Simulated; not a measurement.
## Single-point calculation, with input and output: ZrS2

System: ZrS2 (P-3m1, 3 atoms in the cell).
Method: DFT r2SCAN, scalar-relativistic, plane waves, PAW, no spin polarisation.

The structure derives from a Materials Project entry. Figures and captions count atoms from 1; the log counts them from 0 in places.

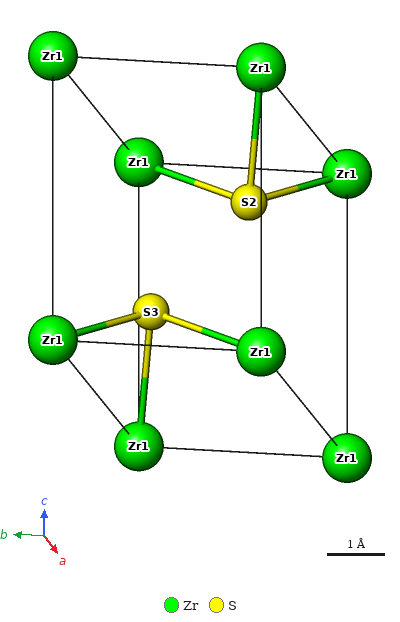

The input geometry (ball-and-stick view of the cell of the calculation, seen at an oblique angle; atoms are numbered from 1 in the order of the input). An atom can appear more than once, as a periodic image. Near neighbours in the periodic cell (some may lie outside the picture): Zr has 6 S at 2.57 Å; S has 3 Zr at 2.57 Å.

Input file:
```yaml
crystal:
  lattice:
    - [3.6913825498, 0.0, 0.0]
    - [-1.8456912749, 3.1968310632, 0.0]
    - [0.0, 0.0, 6.04107701]
  atoms:
    - { symbol: Zr, position: [0.0, 0.0, 0.0] }
    - { symbol: S, position: [0.66666667, 0.33333333, 0.76209003] }
    - { symbol: S, position: [0.33333333, 0.66666667, 0.23790997] }
basis:
  ecutwfc: 500
kpoints:
  mp_grid: { grid: [6, 6, 4] }
hamiltonian:
  xc: r2scan
scf:
  occupations: { method: gaussian, width: 0.1 }
output:
  forces: true
  stress: true
  eigenvalues: true
```

Run on 1 thread of Intel Xeon @ 2.50GHz (Skylake/Cascade Lake), 189 GiB of memory available, shared host.

Command:
```bash
dft run input.yaml --threads 1 --pin off --max-ram 2560MiB --backend cpu --events-out ev --progress --plain --runs-dir out
```

Output:
```
Engine: dft, x86_64-unknown-linux-gnu
Pseudopotentials: kind: paw
Pseudopotential: Zr, paw, valence charge 12, recommended cutoff 500 eV (meta_gga), Zr.paw
Pseudopotential: S, paw, valence charge 6, recommended cutoff 500 eV (meta_gga), S.paw
Functional definition: r2SCAN
  parameter k0 = 0.174
  parameter k1 = 0.065
  parameter a1 = 4.9479
  exchange = r2scan_x(k0 = k0, k1 = k1, a1 = a1)
  correlation = r2scan_c
Crystal: 3 atoms, lattice volume = 71.289 Å³
Basis set: ecut = 500 eV, 1799 PW (Γ), exchange–correlation on 108×108×180 points (64 copies of the dense FFT grid, shifted against one another)
Bands: 16, of which v1, the nominal top of the filled ones, is band 12 counted from 1 (11 counted from 0)
Symmetry: 12 space group operations
Space group: P-3m1 (ITA 164), of the structure as read, at distance tolerance 4.1e-5 Å
k-points: 24 of 144
Non-local potential: Zr, projectors of the file, l = 0: 3, l = 1: 2, l = 2: 2, l = 3: 2
Non-local potential: S, projectors of the file, l = 0: 2, l = 1: 2, l = 2: 2
PAW form: soft (Blöchl's): semilocal exchange-correlation on the pseudo side does not see the compensation charge
PAW frozen core: Zr, regenerated for the run's functional (the file was generated under x = pbe(κ = 0.804, μ = 0.2195149727645171), c = pbe(β = 0.06672455060314922))
PAW frozen core: S, regenerated for the run's functional (the file was generated under x = pbe(κ = 0.804, μ = 0.2195149727645171), c = pbe(β = 0.06672455060314922))
PAW one-centre angular grid: Zr, 590 points (default); XC on 160 Gauss nodes
PAW one-centre angular grid: S, 302 points (default); XC on 160 Gauss nodes
Initial density: superposition of atomic densities (neutral atoms: chi_scale 0, normalization atom), corrected by the library's trained network
Initial wavefunctions: pseudopotential atomic-orbital guess
Functional: x = r2scan, c = r2scan; τ floored in thin density (d = 2e-4 eV/Å³)
SCF iter   1: F=—  HF=-6012.020364 eV  |F-HF|=—  |Δ(HF+E_count)|=         —  Δρ=7.44e-3  dr2=8.00e-2  dr2_τ=3.52e-2  ethr=1.77e-3  ⟨swp⟩=5.0  Hψ=2123  notcnv=0
preconditioner: auto → Resta (q_TF=auto, 2.276 Å⁻¹)  ε∞=5.4  [insulator: Δε(μ)=1.492 eV  Ē_g=8.406 eV  σ=0.100 eV  W_gap=1.00  n_scr=22 (ndim 8)  ℏωp=17.6 eV  f_vac=0.027  D(μ)=0.00/eV (n_scr^D=0)  ε∞_Penn≈5.4]
SCF iter   2: F=—  HF=-6012.039903 eV  |F-HF|=—  |Δ(HF+E_count)|=   1.95e-2  Δρ=3.50e-3  dr2=8.58e-3  dr2_τ=1.43e-3  ethr=3.33e-4  ⟨swp⟩=3.0  Hψ=948  notcnv=0
SCF iter   3: F=—  HF=-6012.039599 eV  |F-HF|=—  |Δ(HF+E_count)|=   3.04e-4  Δρ=1.23e-3  dr2=8.37e-4  dr2_τ=4.40e-5  ethr=3.57e-5  ⟨swp⟩=2.8  Hψ=631  notcnv=0
SCF iter   4: F=—  HF=-6012.039695 eV  |F-HF|=—  |Δ(HF+E_count)|=   9.59e-5  Δρ=1.56e-4  dr2=2.56e-5  dr2_τ=2.09e-6  ethr=3.49e-6  ⟨swp⟩=2.5  Hψ=587  notcnv=0
SCF iter   5: F=—  HF=-6012.039709 eV  |F-HF|=—  |Δ(HF+E_count)|=   1.46e-5  Δρ=3.91e-5  dr2=1.37e-6  dr2_τ=4.86e-8  ethr=1.07e-7  ⟨swp⟩=2.4  Hψ=592  notcnv=0
SCF iter   6: F=-6012.039710 eV  HF=-6012.039710 eV  |F-HF|=5.68e-10  |Δ(HF+E_count)|=   7.72e-7  Δρ=7.06e-6  dr2=5.54e-8  dr2_τ=3.11e-9  ethr=4.17e-10  ⟨swp⟩=6.4  Hψ=1930  notcnv=0
SCF 1 converged in 6 iterations: F = -6012.039710 eV  dr2 = 5.54e-8
  greatest PAW one-centre occupation: 0.988 electrons in one spin orbital (limit 2), on the Zr atom at site 0 (counted from 0), in its partial waves of l = 1
SCF converged after 6 iterations
Free energy (F): -6012.039710 eV
Harris-Foulkes:  -6012.039710 eV  (|F-HF|=5.68e-10)
Internal energy: -6012.039710 eV  (E = F + TS)
E sigma→0 (E₀):  -6012.039710 eV
Fermi energy:    6.871067 eV
--- Per-component energies (eV) ---
  E_band       = -196.052593
  E_kinetic    = 544.908645
  E_local      = -1380.368499  (includes V_loc(G=0)·N_el)
  E_nonlocal   = 133.467142
  E_hartree    = 487.676069
  E_xc         = -340.098509
  E_vxc        = -400.942680  (∫ρ·V_xc dr)
  E_paw        = -4188.957013  (= ΣΔE_a)
  E_vpaw       = -89.686223  (= ΣTr[D̂ρ^β])
  E_aug_tail   = 0.000011  (compensation charges beyond the density's cutoff)
  E_vtau       = 21.215768  (kinetic-family band-sum trace: ∫τ·v_τ [+ j·A + Jᵃ·Aᵃ] dr)
  E_ewald      = -1268.283280
  E_core_change = -0.384275  (= ΣΔE_core)
  E_smearing   = -0.000000  (= −TS)
  E_closure    = -0.000000  (closes the sum)
  Σ components = -6012.039710   (vs F -6012.039710, Δ=0.00e0)
--- Forces (eV/Å), atoms counted from 1 ---
  atom   1  Zr     0.00000000     0.00000000     0.00000000
  atom   2  S      0.00000000     0.00000000     0.02477466
  atom   3  S      0.00000000    -0.00000000    -0.02477466
  max |Σ_I F_I| component: 6.94e-18 eV/Å
--- Stress (GPa, compression-positive) ---
        0.043998       0.000000       0.000000
        0.000000       0.043998       0.000000
        0.000000       0.000000       0.028112
  P = ⅓ Tr σ = 0.0387 GPa (0.387 kbar)
--- Band table (eV; the first three rows and the last of 24) ---
  k-point 0: bands = ["-44.4416", "-21.7868", "-21.6368", "-21.6368", "-6.9003", "-5.4480", "1.9354", "3.3289", "3.3289", "6.1098", "6.1098", "6.1700", "8.1188", "8.1188", "9.0194", "11.5581"]
  k-point 1: bands = ["-44.4416", "-21.7871", "-21.6368", "-21.6368", "-6.8150", "-5.5848", "2.3140", "3.3430", "3.3430", "5.4375", "6.0599", "6.0599", "8.1058", "8.1058", "9.2443", "11.6999"]
  k-point 2: bands = ["-44.4416", "-21.7873", "-21.6368", "-21.6368", "-6.7086", "-5.7407", "2.8768", "3.3574", "3.3574", "4.6108", "6.0107", "6.0107", "8.0927", "8.0927", "9.3751", "11.8500"]
  k-point 23: bands = ["-44.4208", "-21.8124", "-21.8124", "-21.7212", "-5.6298", "-5.6298", "2.7521", "2.7521", "3.1253", "4.3155", "4.4191", "4.4191", "8.8655", "9.5179", "9.5179", "12.0497"]
```

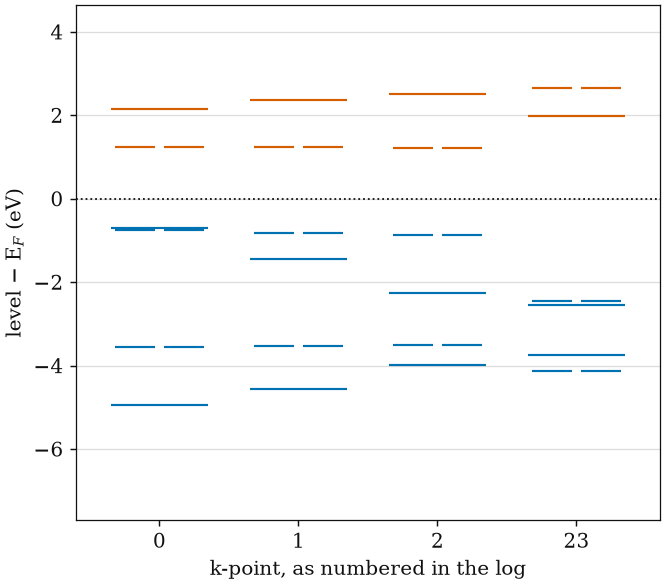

Kohn–Sham levels near the Fermi level (dotted) at the few k-points that the log prints; levels within 0.02 eV of each other stand side by side. Among these points the highest filled and lowest empty levels are 1.92 eV apart; the gap on the full mesh, 1.38 eV, has an edge at a point that isn't printed.

Key numbers:

```json
{"quantity": "outcome", "value": "converged"}
{"quantity": "space group (tolerance 0.01 Å)", "value": "P-3m1 (164)"}
{"quantity": "electrons treated", "value": "24"}
{"quantity": "free energy", "value": "−6012.0397 eV"}
{"quantity": "Fermi energy", "value": "6.871 eV"}
{"quantity": "gap on the k-point mesh", "value": "1.38 eV"}
{"quantity": "pressure", "value": "0.04 GPa"}
{"quantity": "largest force (length of the vector)", "value": "0.025 eV/Å"}
{"quantity": "wall time", "value": "8.6 s"}
{"quantity": "peak memory", "value": "0.5 GiB"}
```
